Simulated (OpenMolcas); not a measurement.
Multiconfigurational calculation for Fe⁴⁺

Fe⁴⁺, among 5 point charges of −2.5 e at 1.66 Å, trigonal bipyramid (D3h), axial distortion 1.1, whose field is part of the energies. Computed at this level: state-averaged SS-CASPT2, IPEA shift 0.25, imaginary shift 0.1 hartree, closed shells 3s 3p correlated, active space 4 electrons in the shell 3d, basis ANO-RCC-VDZP, DKH2 scalar Hamiltonian, spin-orbit coupling by RASSI with atomic mean-field integrals (OpenMolcas).

### The input
```
&GATEWAY
Coord
1

Fe 0.0 0.0 0.0
Basis=ANO-RCC-VDZP
Group=NoSym
NoMove
AngMom=0.0 0.0 0.0
AMFI
XField
5 Angstrom 0
1.660000 0.000000 0.000000 -2.500000
-0.830000 1.437602 0.000000 -2.500000
-0.830000 -1.437602 0.000000 -2.500000
0.000000 0.000000 1.826000 -2.500000
0.000000 0.000000 -1.826000 -2.500000
&SEWARD
&RASSCF
FileOrb=start.orb
Symmetry=1
Spin=5
nActEl=4 0 0
Inactive=9
Ras2=5
CIRoot=5 5 1
SDav=5
CIMx=300
Iter=120 100
PrWF=0.3
OrbListing=Nothing
MaxOrb=0
>>> COPY $Project.JobIph JOB001
&RASSCF
FileOrb=start.orb
Symmetry=1
Spin=3
nActEl=4 0 0
Inactive=9
Ras2=5
CIRoot=45 45 1
SDav=45
CIMx=300
Iter=120 100
PrWF=0.3
OrbListing=Nothing
MaxOrb=0
>>> COPY $Project.JobIph JOB002
&RASSCF
FileOrb=start.orb
Symmetry=1
Spin=1
nActEl=4 0 0
Inactive=9
Ras2=5
CIRoot=50 50 1
SDav=50
CIMx=300
Iter=120 100
PrWF=0.3
OrbListing=Nothing
MaxOrb=0
>>> COPY $Project.JobIph JOB003
&RASSI
NrOfJobIphs=3 5 45 50
1 2 3 4 5
1 2 3 4 5 6 7 8 9 10 11 12 13 14 15 16 17 18 19 20 21 22 23 24 25 26 27
28 29 30 31 32 33 34 35 36 37 38 39 40 41 42 43 44 45
1 2 3 4 5 6 7 8 9 10 11 12 13 14 15 16 17 18 19 20 21 22 23 24 25 26 27
28 29 30 31 32 33 34 35 36 37 38 39 40 41 42 43 44 45 46 47 48 49 50
IphNames
JOB001
JOB002
JOB003
EJob
SpinOrbit
DIPRint=1.0
SOCoupling=1000.0
Subsets=2
Property=9
'ANGMOM' 1 'ANGMOM' 2 'ANGMOM' 3 'MLTPL  1' 1 'MLTPL  1' 2 'MLTPL  1' 3
'AMFI' 1 'AMFI' 2 'AMFI' 3
SOProperty=3
'ANGMOM' 1 'ANGMOM' 2 'ANGMOM' 3
>>> COPY JOB001 $Project.JobIph
&CASPT2
Multistate=5 1 2 3 4 5
NoMult
Frozen=5
IPEA=0.25
Imaginary=0.1
MaxIter=60
WThr=0.0 0.3 0.05
PrWF=0.5
NoMix
>>> COPY JOB002 $Project.JobIph
&CASPT2
Multistate=45 1 2 3 4 5 6 7 8 9 10 11 12 13 14 15 16 17 18 19 20 21 22
23 24 25 26 27 28 29 30 31 32 33 34 35 36 37 38 39 40 41 42 43 44 45
NoMult
Frozen=5
IPEA=0.25
Imaginary=0.1
MaxIter=60
WThr=0.0 0.3 0.05
PrWF=0.5
NoMix
>>> COPY JOB003 $Project.JobIph
&CASPT2
Multistate=50 1 2 3 4 5 6 7 8 9 10 11 12 13 14 15 16 17 18 19 20 21 22
23 24 25 26 27 28 29 30 31 32 33 34 35 36 37 38 39 40 41 42 43 44 45 46
47 48 49 50
NoMult
Frozen=5
IPEA=0.25
Imaginary=0.1
MaxIter=60
WThr=0.0 0.3 0.05
PrWF=0.5
NoMix
```

The file start.orb holds starting orbitals from an earlier step. A driver script formed the levels outside the program, from RASSI's spin-orbit matrix and the CASPT2 energies (for multi-state variants, the effective Hamiltonian), averaged over the components of each term or state. The log and the time are those of the CASPT2 step.

Hardware: 1 thread of Arm Neoverse V1, 24 GiB of memory available, shared host.

Launched with:
```bash
OMP_NUM_THREADS=1 MOLCAS_MEM=1689 MOLCAS_PROJECT=a pymolcas a.inp > a.log  # once for each step of the input, in one work folder
```

### The program's output (extracts)
```
--- CASPT2 ---
Orbital specifications:
      -----------------------

      Symmetry species                           1
                                                 a
      Frozen orbitals                            5
      Inactive orbitals                          4
      Active orbitals                            5
      Secondary orbitals                        20
      Deleted orbitals                           0
      Number of basis functions                 34
Type of calculation                        SS-CASPT2
      Fock operator                              state-specific
      IPEA shift                                 0.25
      Real shift                                 0.00
      Imaginary shift                            0.10
      The input orbitals will be transformed to quasi-canonical
Reference energy:       -1282.8784608301
      E2 (Non-variational):      -0.2324703337
      Shift correction:          -0.0000520761
      E2 (Variational):          -0.2325224098
      Total energy:           -1283.1109832399
      Residual norm:              0.0000001535
      Reference weight:           0.96826
      Contributions to the CASPT2 correlation energy
      Active & Virtual Only:         -0.0258490462
      One Inactive Excited:          -0.1152041366
      Two Inactive Excited:          -0.0914171509
Reference energy:       -1282.8670408949
      E2 (Non-variational):      -0.2315783763
      Shift correction:          -0.0000514105
      E2 (Variational):          -0.2316297868
      Total energy:           -1283.0986706817
      Residual norm:              0.0000008653
      Reference weight:           0.96854
      Contributions to the CASPT2 correlation energy
      Active & Virtual Only:         -0.0253095717
      One Inactive Excited:          -0.1149706770
      Two Inactive Excited:          -0.0912981277
::    CASPT2 Root  1     Total energy:  -1283.11098324
::    CASPT2 Root  2     Total energy:  -1283.09867068
::    CASPT2 Root  3     Total energy:  -1283.09924087
::    CASPT2 Root  4     Total energy:  -1283.08977783
::    CASPT2 Root  5     Total energy:  -1283.08977783
--- CASPT2 ---
Orbital specifications:
      -----------------------

      Symmetry species                           1
                                                 a
      Frozen orbitals                            5
      Inactive orbitals                          4
      Active orbitals                            5
      Secondary orbitals                        20
      Deleted orbitals                           0
      Number of basis functions                 34
Type of calculation                        SS-CASPT2
      Fock operator                              state-specific
      IPEA shift                                 0.25
      Real shift                                 0.00
      Imaginary shift                            0.10
      The input orbitals will be transformed to quasi-canonical
Reference energy:       -1282.7595929870
      E2 (Non-variational):      -0.2342471727
      Shift correction:          -0.0000602257
      E2 (Variational):          -0.2343073984
      Total energy:           -1282.9939003854
      Residual norm:              0.0000003307
      Reference weight:           0.96755
      Contributions to the CASPT2 correlation energy
      Active & Virtual Only:         -0.0255781817
      One Inactive Excited:          -0.1211000499
      Two Inactive Excited:          -0.0875689410
Reference energy:       -1282.7595052336
      E2 (Non-variational):      -0.2342857760
      Shift correction:          -0.0000614573
      E2 (Variational):          -0.2343472333
      Total energy:           -1282.9938524669
      Residual norm:              0.0000003322
      Reference weight:           0.96748
      Contributions to the CASPT2 correlation energy
      Active & Virtual Only:         -0.0256289480
      One Inactive Excited:          -0.1210909543
      Two Inactive Excited:          -0.0875658736
::    CASPT2 Root  1     Total energy:  -1282.99390039
::    CASPT2 Root  2     Total energy:  -1282.99385247
::    CASPT2 Root  3     Total energy:  -1282.98911950
::    CASPT2 Root  4     Total energy:  -1282.98888328
::    CASPT2 Root  5     Total energy:  -1282.99012926
::    CASPT2 Root  6     Total energy:  -1282.99012985
::    CASPT2 Root  7     Total energy:  -1282.98403484
::    CASPT2 Root  8     Total energy:  -1282.98400413
::    CASPT2 Root  9     Total energy:  -1282.98324936
::    CASPT2 Root 10     Total energy:  -1282.98558329
::    CASPT2 Root 11     Total energy:  -1282.97144712
::    CASPT2 Root 12     Total energy:  -1282.97144665
::    CASPT2 Root 13     Total energy:  -1282.97493424
::    CASPT2 Root 14     Total energy:  -1282.97485312
::    CASPT2 Root 15     Total energy:  -1282.97006069
::    CASPT2 Root 16     Total energy:  -1282.97006061
::    CASPT2 Root 17     Total energy:  -1282.96586517
::    CASPT2 Root 18     Total energy:  -1282.96697078
::    CASPT2 Root 19     Total energy:  -1282.96697453
::    CASPT2 Root 20     Total energy:  -1282.96295078
::    CASPT2 Root 21     Total energy:  -1282.96297055
::    CASPT2 Root 22     Total energy:  -1282.96244998
::    CASPT2 Root 23     Total energy:  -1282.96238076
::    CASPT2 Root 24     Total energy:  -1282.95339177
::    CASPT2 Root 25     Total energy:  -1282.95339149
::    CASPT2 Root 26     Total energy:  -1282.95039140
::    CASPT2 Root 27     Total energy:  -1282.95025999
::    CASPT2 Root 28     Total energy:  -1282.94233921
::    CASPT2 Root 29     Total energy:  -1282.94262137
::    CASPT2 Root 30     Total energy:  -1282.94261785
--- CASPT2 ---
Orbital specifications:
      -----------------------

      Symmetry species                           1
                                                 a
      Frozen orbitals                            5
      Inactive orbitals                          4
      Active orbitals                            5
      Secondary orbitals                        20
      Deleted orbitals                           0
      Number of basis functions                 34
Type of calculation                        SS-CASPT2
      Fock operator                              state-specific
      IPEA shift                                 0.25
      Real shift                                 0.00
      Imaginary shift                            0.10
      The input orbitals will be transformed to quasi-canonical
Reference energy:       -1282.7005431952
      E2 (Non-variational):      -0.2355955657
      Shift correction:          -0.0000574142
      E2 (Variational):          -0.2356529799
      Total energy:           -1282.9361961751
      Residual norm:              0.0000003524
      Reference weight:           0.96748
      Contributions to the CASPT2 correlation energy
      Active & Virtual Only:         -0.0245055209
      One Inactive Excited:          -0.1261622494
      Two Inactive Excited:          -0.0849277954
Reference energy:       -1282.6972331126
      E2 (Non-variational):      -0.2365046272
      Shift correction:          -0.0000606684
      E2 (Variational):          -0.2365652957
      Total energy:           -1282.9337984082
      Residual norm:              0.0000003990
      Reference weight:           0.96685
      Contributions to the CASPT2 correlation energy
      Active & Virtual Only:         -0.0238301261
      One Inactive Excited:          -0.1303268497
      Two Inactive Excited:          -0.0823476515
::    CASPT2 Root  1     Total energy:  -1282.93619618
::    CASPT2 Root  2     Total energy:  -1282.93379841
::    CASPT2 Root  3     Total energy:  -1282.93364051
::    CASPT2 Root  4     Total energy:  -1282.93230461
::    CASPT2 Root  5     Total energy:  -1282.93230401
::    CASPT2 Root  6     Total energy:  -1282.94182464
::    CASPT2 Root  7     Total energy:  -1282.94171989
::    CASPT2 Root  8     Total energy:  -1282.92253014
::    CASPT2 Root  9     Total energy:  -1282.92248166
::    CASPT2 Root 10     Total energy:  -1282.92797455
::    CASPT2 Root 11     Total energy:  -1282.92784703
::    CASPT2 Root 12     Total energy:  -1282.93375428
::    CASPT2 Root 13     Total energy:  -1282.93400786
::    CASPT2 Root 14     Total energy:  -1282.91197720
::    CASPT2 Root 15     Total energy:  -1282.91197546
::    CASPT2 Root 16     Total energy:  -1282.91018437
::    CASPT2 Root 17     Total energy:  -1282.91011917
::    CASPT2 Root 18     Total energy:  -1282.92365258
::    CASPT2 Root 19     Total energy:  -1282.91525774
::    CASPT2 Root 20     Total energy:  -1282.91525947
::    CASPT2 Root 21     Total energy:  -1282.88980260
::    CASPT2 Root 22     Total energy:  -1282.89005761
::    CASPT2 Root 23     Total energy:  -1282.89186983
::    CASPT2 Root 24     Total energy:  -1282.89287615
::    CASPT2 Root 25     Total energy:  -1282.88092802
::    CASPT2 Root 26     Total energy:  -1282.88088403
::    CASPT2 Root 27     Total energy:  -1282.86649435
::    CASPT2 Root 28     Total energy:  -1282.86649435
::    CASPT2 Root 29     Total energy:  -1282.84749701
::    CASPT2 Root 30     Total energy:  -1282.84737145
```

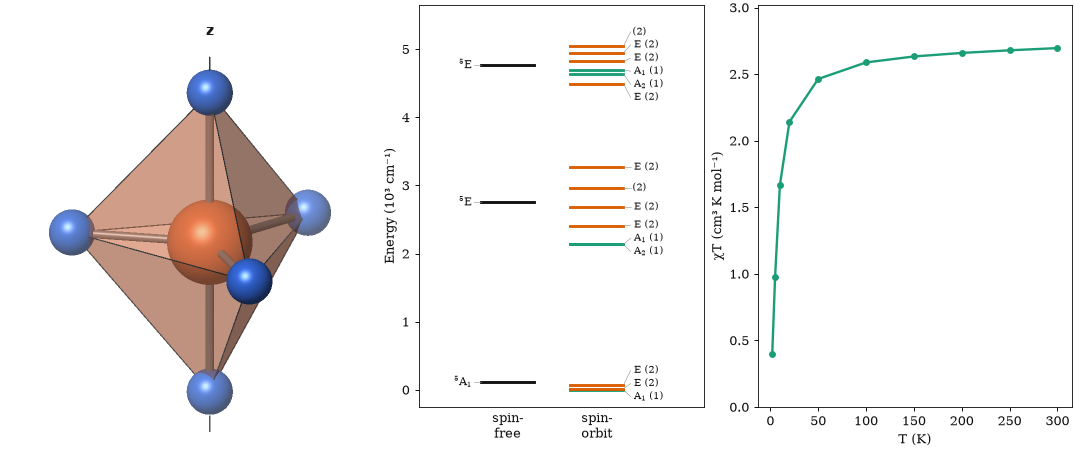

Fig. 1: Fe⁴⁺ (3d⁴) among 5 point charges of −2.5 e at 1.66 Å, arranged as: trigonal bipyramid (D3h), axial distortion 1.1, with its levels and susceptibility. Labels give the representation in O, Td, D4 or D3 as the site allows (double group for half-integer spin) where it could be assigned and, in brackets, the degeneracy; spin-free states, where drawn, share the zero of the spin-orbit levels. Powder susceptibility by Van Vleck's formula. The ground level is A₁, non-degenerate, 100 % from states of spin multiplicity 5. The next level lies at 17 cm⁻¹ (E). The lowest spin-free state is ⁵A₁, from the free-ion D term; of the same spin there follow at 2,640 cm⁻¹ (⁵E) and 4,650 cm⁻¹ (⁵E) above it. χT is 0.396 cm³ K mol⁻¹ at 2 K and 2.70 at 300 K, an effective moment of 4.64 μB.

### Results in brief

```
                                 quantity                value
                                  outcome            converged
      energy of the lowest spin-free term  −1283.11098 hartree
    energy of the lowest spin-orbit level  −1283.11153 hartree
                CASPT2 correlation energy      −0.2325 hartree
largest spread among components of a term           125.1 cm⁻¹
                  lowest reference weight                0.955
                                wall time                9.1 s
```

### Remarks

The components of ⁵E, which symmetry makes degenerate, are split by 125 cm⁻¹ in CASPT2, and those of 4 more by over 50 cm⁻¹. This is an artefact; the levels of such states rest on averages and are uncertain by about as much. Limits: point charges lack covalency, field too small at true ligand charges; small active space favours high spin, ground spin may be wrong.
